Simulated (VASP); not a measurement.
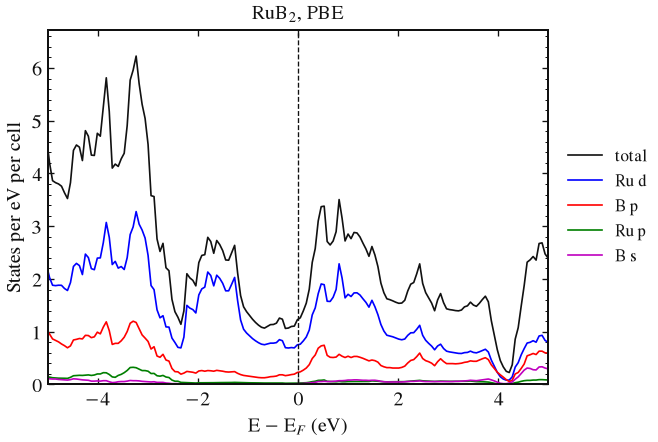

Density of states. Energies are counted from the Fermi level. The partial curves are projected inside the PAW spheres; the rest of the total lies in parts that aren't drawn and between the spheres.

Structure: RuB₂, space group Pmmn, 6 atoms in the cell; a = 2.87 Å, b = 4.64 Å, c = 4.04 Å, α = 90.00°, β = 90.00°, γ = 90.00°.

VASP 6.6.1; PBE, VASP PAW PBE potentials, release 64 (B, Ru_pv), no spin polarisation, no spin-orbit coupling, 10×6×7 k mesh in the self-consistent step, 520 eV cutoff, Fermi-Dirac smearing of 0.03 eV.

Q: What is the density of states at the Fermi level?

A: It is a metal. The density of states at the Fermi level is about 1.3 per eV and cell (mean within 0.25 eV), or 0.22 per atom.

Q: Which states dominate at the Fermi level?

A: By projected weight, the states within 0.3 eV of the Fermi level are Ru d (71 %) and B p (23 %).

The density of states was taken on a 15×9×11 mesh with the tetrahedron method.

Time and hardware: the VASP run behind this (6 atoms in its input) needed 3.3 min of wall time on one MPI rank of AMD EPYC 9R45 (Zen 5). Command: `mpirun -np 1 vasp_std > vasp.out`. The host was shared with other jobs.
